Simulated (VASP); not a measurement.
# MnS (Alabandite): the relaxed cell at several levels

Aim: relax MnS (Alabandite) at several levels and hold each cell against experiment. The levels: PBE, LDA, r2SCAN and PBE + D3(BJ). LASPH is on for some levels and off for others; the table marks which. The start is a cell from a database of measured crystal structures.

Method: PBE, spin-polarised from a ferromagnetic start (one magnetic atom a cell); plane waves and PAW (Mn_pv, S), in the first sound run; inputs show where later runs differ, in VASP 6.6.1.

Experimental background.

For MnS, rock salt (ground crystallites grown by iodine chemical vapor transport), “Selective orbital imaging of excited states with x-ray spectroscopy: the example of alpha-MnS” (2021, arxiv:2101.01947) gives, by powder X-ray diffraction: lattice constant a (cubic lattice constant) 5.224 Å [Measured on a few ground crystallites selected from the growth batch; measurement …].

### 1. Starting point

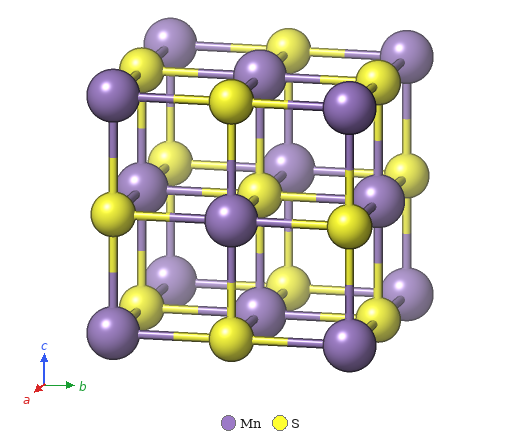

The cell as given, slightly off an axis (manganese light purple, sulfur yellow). This picture shows the conventional cell, with its axes. Some periodic images of atoms are drawn too.

### 2. Relaxation with PBE

The start need not lie at this functional's minimum. ISIF = 3 frees volume, shape and positions, and EDIFFG sets the threshold on forces and stress at which the search stops. PBE, the usual starting point, adds the gradient of the density.

Contents of INCAR:

```
SYSTEM = MnS
PREC = Accurate
ENCUT = 520
EDIFF = 1E-06
NELM = 100
ISMEAR = -1
SIGMA = 0.05
LREAL = .FALSE.
ALGO = Normal
GGA = PE
NBANDS = 19
ISPIN = 2
MAGMOM = 4 0
LMAXMIX = 4
LORBIT = 11
LWAVE = .FALSE.
LCHARG = .FALSE.
KPAR = 2
IBRION = 2
NSW = 60
ISIF = 3
EDIFFG = -0.01
```

Contents of POSCAR:

```
MnS
1.0
    0.0000000000      2.6122500000      2.6122500000
    2.6122500000      0.0000000000      2.6122500000
    2.6122500000      2.6122500000      0.0000000000
Mn S
1 1
Direct
    0.0000000000      0.0000000000      0.0000000000
    0.5000000000      0.5000000000      0.5000000000
```

Contents of KPOINTS:

```
Automatic mesh
0
Gamma
6 6 6
0 0 0
```

The projector-augmented-wave data sets are Mn_pv and S (PBE family, release 64).

Started as:

```bash
> mpirun -np 2 vasp_std
```

What it wrote:

```text
[banner, memory and clock lines left out]
running    2 mpi-ranks, on    1 nodes
 distrk:  each k-point on    1 cores,    2 groups
 distr:  one band on    1 cores,    1 groups

 POSCAR found type information on POSCAR MnS
 POSCAR found :  2 types and       2 ions
 LDA part: xc-table for (Slater+PW92), standard interpolation
 POSCAR, INCAR and KPOINTS ok, starting setup
 FFT: planning ... GRIDC
 FFT: planning ... GRID_SOFT
 FFT: planning ... GRID
 WAVECAR not read
 entering main loop
       N       E                     dE             d eps       ncg     rms          rms(c)
DAV:   1     0.150160321957E+03    0.15016E+03   -0.10297E+04  1216   0.105E+03
DAV:   2    -0.748352550706E+01   -0.15764E+03   -0.14898E+03  1290   0.289E+02
DAV:   3    -0.150957059392E+02   -0.76122E+01   -0.75132E+01  1426   0.691E+01
DAV:   4    -0.151975928168E+02   -0.10189E+00   -0.10179E+00  1356   0.815E+00
DAV:   5    -0.151991761461E+02   -0.15833E-02   -0.15833E-02  1376   0.108E+00    0.115E+01
DAV:   6    -0.141251455851E+02    0.10740E+01   -0.61426E+00  1348   0.283E+01    0.106E+01
DAV:   7    -0.140748353079E+02    0.50310E-01   -0.72444E-01  1291   0.112E+01    0.598E+00
DAV:   8    -0.140761969523E+02   -0.13616E-02   -0.32431E-02  1317   0.148E+00    0.315E+00
DAV:   9    -0.140714502787E+02    0.47467E-02   -0.11726E-02  1295   0.111E+00    0.291E-01
DAV:  10    -0.140719042206E+02   -0.45394E-03   -0.21536E-03  1285   0.359E-01    0.139E-01
DAV:  11    -0.140719366971E+02   -0.32476E-04   -0.29067E-04  1333   0.109E-01    0.117E-01
DAV:  12    -0.140719687929E+02   -0.32096E-04   -0.37137E-05  1329   0.591E-02    0.847E-02
DAV:  13    -0.140719850854E+02   -0.16293E-04   -0.76988E-06  1276   0.236E-02    0.448E-02
DAV:  14    -0.140719912567E+02   -0.61713E-05   -0.59716E-06  1264   0.189E-02    0.668E-03
DAV:  15    -0.140719916557E+02   -0.39901E-06   -0.26571E-07   746   0.482E-03
   1 F= -.14071992E+02 E0= -.14069126E+02  d E =-.140720E+02  mag=     4.6750
 curvature:   0.00 expect dE= 0.000E+00 dE for cont linesearch  0.000E+00
 trial: gam= 0.00000 g(F)=  0.180E-60 g(S)=  0.592E-01 ort = 0.000E+00 (trialstep = 0.100E+01)
 search vector abs. value=  0.592E-01
 bond charge predicted
       N       E                     dE             d eps       ncg     rms          rms(c)
DAV:   1    -0.153055897655E+02   -0.12336E+01   -0.15726E+01  1297   0.492E+01    0.111E+01
DAV:   2    -0.141772341630E+02    0.11284E+01   -0.40728E+00  1285   0.263E+01    0.898E+00
DAV:   3    -0.141229784570E+02    0.54256E-01   -0.24610E-01  1332   0.710E+00    0.244E+00
DAV:   4    -0.141096288064E+02    0.13350E-01   -0.85682E-02  1288   0.153E+00    0.147E+00
DAV:   5    -0.141056757425E+02    0.39531E-02   -0.55220E-03  1353   0.925E-01    0.923E-01
DAV:   6    -0.141040547010E+02    0.16210E-02   -0.30181E-03  1278   0.442E-01    0.239E-01
DAV:   7    -0.141039663613E+02    0.88340E-04   -0.35905E-04  1364   0.156E-01    0.801E-02
DAV:   8    -0.141039630442E+02    0.33171E-05   -0.66277E-05  1296   0.550E-02    0.377E-02
DAV:   9    -0.141039589851E+02    0.40591E-05   -0.31827E-06  1261   0.185E-02    0.117E-02
DAV:  10    -0.141039587692E+02    0.21591E-06   -0.10180E-06   901   0.123E-02
   2 F= -.14103959E+02 E0= -.14099771E+02  d E =-.319671E-01  mag=     4.5154
 trial-energy change:   -0.031967  1 .order   -0.032799   -0.059239   -0.006358
 step:   1.1346(harm=  1.1202)  dis= 0.00000  next Energy=   -14.104385 (dE=-0.324E-01)
 bond charge predicted
       N       E                     dE             d eps       ncg     rms          rms(c)
DAV:   1    -0.141265116526E+02   -0.22553E-01   -0.29636E-01  1294   0.694E+00    0.150E+00
DAV:   2    -0.141067723231E+02    0.19739E-01   -0.70774E-02  1297   0.387E+00    0.131E+00
DAV:   3    -0.141048287809E+02    0.19435E-02   -0.36871E-03  1351   0.898E-01    0.316E-01
DAV:   4    -0.141044651266E+02    0.36365E-03   -0.15266E-03  1300   0.203E-01    0.190E-01
DAV:   5    -0.141043894764E+02    0.75650E-04   -0.18910E-04  1345   0.159E-01    0.119E-01
DAV:   6    -0.141043683989E+02    0.21078E-04   -0.38200E-05  1264   0.508E-02    0.441E-02
DAV:   7    -0.141043696829E+02   -0.12841E-05   -0.73049E-06  1340   0.247E-02    0.133E-02
DAV:   8    -0.141043688871E+02    0.79581E-06   -0.18471E-06  1179   0.857E-03
   3 F= -.14104369E+02 E0= -.14100541E+02  d E =-.323772E-01  mag=     4.4885
 curvature:  -0.55 expect dE=-0.128E-06 dE for cont linesearch -0.128E-06
 trial: gam= 0.00000 g(F)=  0.661E-60 g(S)=  0.232E-06 ort =-0.117E-03 (trialstep = 0.103E+01)
 search vector abs. value=  0.232E-06
 reached required accuracy - stopping structural energy minimisation
```

The job ended after 44 s (2 MPI ranks of AMD EPYC 7R43, shared host; peak memory 0.27 GiB).

The logs omit lines about the potential files and the build; timing stands in the text.

From OUTCAR (step 2):

```text
ion  position               nearest neighbor table
   1  0.000  0.000  0.000-   2 2.61   2 2.61   2 2.61   2 2.61   2 2.61   2 2.61
   2  0.500  0.500  0.500-   1 2.61   1 2.61   1 2.61   1 2.61   1 2.61   1 2.61

  LATTYP: Found a face centered cubic cell.
 ALAT       =     5.2245000000

 Subroutine GETGRP returns: Found 48 space group operations
 (whereof 48 operations were pure point group operations)

The static configuration has the point symmetry O_h .

 Found     16 irreducible k-points:

   k-points           NKPTS =     16   k-points in BZ     NKDIM =     16   number of bands    NBANDS=     19

   dimension x,y,z NGX =    28 NGY =   28 NGZ =   28
   dimension x,y,z NGXF=    56 NGYF=   56 NGZF=   56

   ENCUT  =  520.0 eV  38.22 Ry    6.18 a.u.   6.87  6.87  6.87*2*pi/ulx,y,z

   NELECT =      19.0000    total number of electrons

 k-points in reciprocal lattice and weights: Automatic mesh
   0.00000000  0.00000000  0.00000000       0.005
   0.16666667  0.00000000  0.00000000       0.037
   0.33333333  0.00000000  0.00000000       0.037
   0.50000000  0.00000000  0.00000000       0.019
   0.16666667  0.16666667  0.00000000       0.028
   0.33333333  0.16666667  0.00000000       0.111
   0.50000000  0.16666667  0.00000000       0.111
  -0.33333333  0.16666667  0.00000000       0.111
  -0.16666667  0.16666667  0.00000000       0.056
[...]
-0.33333333  0.33333333  0.16666667       0.111
  -0.33333333  0.50000000  0.16666667       0.056

 average (electrostatic) potential at core
       1 -67.7864       2 -84.8130

 E-fermi :   7.4349

 spin component 1
 k-point     1 :       0.0000    0.0000    0.0000
  band No.  band energies     occupation
    ...
      8       4.1238      1.00000
      9       4.1238      1.00000
     10       5.4242      1.00000
     11       5.4242      1.00000
     12       5.4242      1.00000
     13       9.6224      0.00000
     14      16.1411      0.00000
     15      16.1411      0.00000
     16      16.1411      0.00000
     17      18.1071      0.00000
    ...

 k-point     2 :       0.1667    0.0000    0.0000
  band No.  band energies     occupation
    ...
      8       4.1811      1.00000
      9       4.1812      1.00000
     10       4.8689      1.00000
     11       6.3277      1.00000
     12       6.3277      1.00000
     13      10.9590      0.00000
     14      14.6549      0.00000
     15      15.7177      0.00000
     16      15.7177      0.00000
     17      17.6484      0.00000
    ...

 k-point     3 :       0.3333    0.0000    0.0000
  band No.  band energies     occupation
    ...
      6       2.5871      1.00000
      7       2.5871      1.00000
      8       4.4792      1.00000
      9       4.4792      1.00000
     10       4.9178      1.00000
     11       7.4916      0.24342
     12       7.4916      0.24341
     13      10.8959      0.00000
     14      13.7786      0.00000
     15      13.7786      0.00000
    ...

 k-point     4 :       0.5000    0.0000    0.0000
  band No.  band energies     occupation
    ...
      6       2.3050      1.00000
      7       2.3050      1.00000
      8       4.6402      1.00000
      9       4.6402      1.00000
     10       5.0468      1.00000
     11       8.0419      0.00001
     12       8.0419      0.00001
     13      10.2623      0.00000
     14      12.8405      0.00000
     15      12.8405      0.00000
    ...

 k-point     5 :       0.1667    0.1667    0.0000
  band No.  band energies     occupation
    ...
      8       3.8694      1.00000
      9       4.1958      1.00000
     10       5.5550      1.00000
     11       5.5550      1.00000
     12       5.8746      1.00000
     13      11.7092      0.00000
     14      14.5185      0.00000
     15      14.5737      0.00000
     16      16.1067      0.00000
     17      16.1067      0.00000
    ...

 k-point     6 :       0.3333    0.1667    0.0000
  band No.  band energies     occupation
    ...
      8       4.1386      1.00000
      9       4.5019      1.00000
     10       5.0397      1.00000
     11       6.0835      1.00000
     12       6.8896      0.99998
     13      11.8412      0.00000
     14      13.0105      0.00000
     15      14.4832      0.00000
     16      15.6032      0.00000
     17      17.6513      0.00000
    ...

  Total        0.0017897      0.0017897      0.0017897      0.0000000      0.0000000      0.0000000
  in kB        0.0867135      0.0867135      0.0867135      0.0000000      0.0000000      0.0000000
  external PRESSURE =       0.0867135 kB  Pullay stress =       0.0000000 kB

  energy-cutoff  :      520.00
  volume of cell :       33.07
      direct lattice vectors                 reciprocal lattice vectors
    -0.000000000  2.547562554  2.547562554    -0.196266034  0.196266034  0.196266034
     2.547562554  0.000000000  2.547562554     0.196266034 -0.196266034  0.196266034
     2.547562554  2.547562554  0.000000000     0.196266034  0.196266034 -0.196266034

 POSITION                                       TOTAL-FORCE (eV/Angst)
 -----------------------------------------------------------------------------------
      0.00000      0.00000      0.00000         0.000000      0.000000     -0.000000
      2.54756      2.54756      2.54756        -0.000000     -0.000000      0.000000
 -----------------------------------------------------------------------------------
    total drift:                                0.000000      0.000000      0.000000

  FREE ENERGIE OF THE ION-ELECTRON SYSTEM (eV)
  ---------------------------------------------------
  free  energy   TOTEN  =       -14.1043688871 eV

  energy  without entropy=      -14.0967138801  energy(sigma->0) =      -14.10054138

 reached required accuracy - stopping structural energy minimisation

 total charge
# of ion       s       p       d       tot
------------------------------------------
    1        0.226   6.183   4.966  11.375
    2        1.330   2.406   0.000   3.735
--------------------------------------------------
tot          1.556   8.589   4.966  15.110

 magnetization (x)
# of ion       s       p       d       tot
------------------------------------------
    1        0.052   0.042   4.008   4.102
    2        0.027   0.051   0.000   0.078
--------------------------------------------------
tot          0.079   0.093   4.008   4.180

[... 6 further parts left out ...]
```

The cell holds one magnetic atom, so no antiferromagnetic order fits into it. Experiment finds antiferromagnetic order in this phase (below 150 K, arxiv:1108.4537), so this ferromagnetic run describes another state. The k-mesh is coarse for a metal. LASPH is off, so gradient terms of the non-spherical density inside the spheres are left out; for open d or f shells this can shift gaps and moments. The run keeps the 48 symmetry operations of its start, so it cannot find a distortion of lower symmetry.

Step by step:

```
step  energy less that of the first step (eV)  largest force (eV/Å)  pressure (GPa)  volume (Å³)
   1                                   0.0000                0.0000           -4.07        35.65
   2                                  -0.0320                0.0000           -0.47        33.37
   3                                  -0.0324                0.0000            0.01        33.07
```

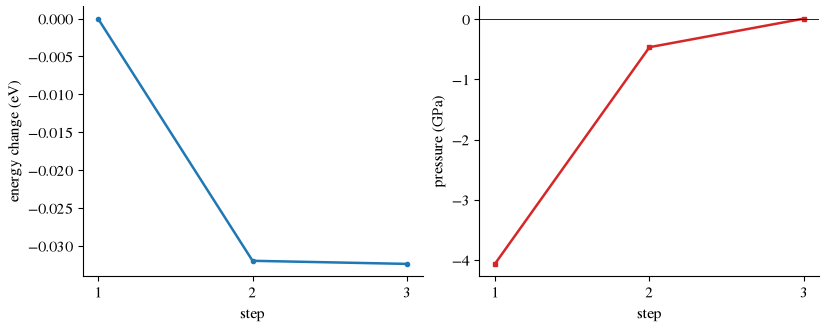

Energy and pressure along the relaxation.

```
conventional cell, symmetrised  before  after  change
                         a (Å)   5.224  5.095  -2.5 %
                         b (Å)   5.224  5.095  -2.5 %
                         c (Å)   5.224  5.095  -2.5 %
              volume (Å³/atom)   17.83  16.53  -7.2 %
```

The relaxed structure:

```cif
data_structure
_symmetry_space_group_name_H-M 'P 1'
_symmetry_Int_Tables_number 1
_cell_length_a 3.6028
_cell_length_b 3.6028
_cell_length_c 3.6028
_cell_angle_alpha 60.000
_cell_angle_beta 60.000
_cell_angle_gamma 60.000
_cell_volume 33.07
loop_
_atom_site_label
_atom_site_type_symbol
_atom_site_fract_x
_atom_site_fract_y
_atom_site_fract_z
_atom_site_occupancy
Mn1 Mn 0.00000 0.00000 0.00000 1
S2 S 0.50000 0.50000 0.50000 1
```

This step gave:

```
electrons                                         : 19
bands                                             : 19
irreducible k-points                              : 16
symmetry operations                               : 48
free energy (TOTEN)                               : -14.10 eV
energy at zero smearing                           : -14.10 eV
Fermi energy                                      : 7.435 eV
pressure                                          : 0.008671 GPa
moment of the cell, from the last line of the log : 4.489 μB
metallic                                          : yes
SCF cycles over all ionic steps                   : 33
```

Spin moment in the PAW sphere by atom:

```
atom  spin moment in the PAW sphere (μB)
 Mn1                                4.10
  S2                                0.08
```

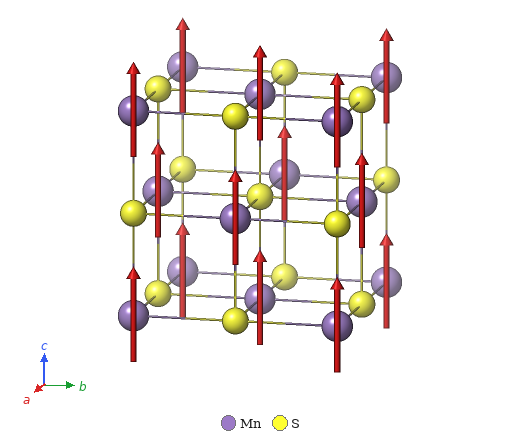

Spin moment in the PAW sphere as arrows, the longest 4.10 μB. Up and down stand for the sign. Arrows give size and sign along the axis of quantisation, drawn up and down the page. Some periodic images of atoms are drawn too.

It ends with forces that vanish by symmetry and a pressure of 0.01 GPa. The volume lies -7.2 % from that of the database's start, which holds the thermal and zero-point expansion of its experiment. The conventional cell has a = 5.095 Å. Against its usual tendency, PBE gives a cell smaller than the listed one. The largest moment is 4.10 μB.

(Continued in part 2 of 3.)

[Lines on the potential files, build, host, timing and source positions are cut from VASP's logs without a mark.]

[Logs are printed without paths, hosts, clocks, repeated set-up lines and the standing remarks that a program may print on its own settings, such as how far it seeks lower states.]

[Hosts, paths, dates, database ids (printed as entryN), source tags and the programs' standing remarks are cut or masked in the printed files.]

[A measured line is paired with the nearest computed mode of its activity, which favours agreement.]

[In band tables of VASP the shares of atoms and orbitals are scaled to a sum of 1 inside the atoms' spheres.]
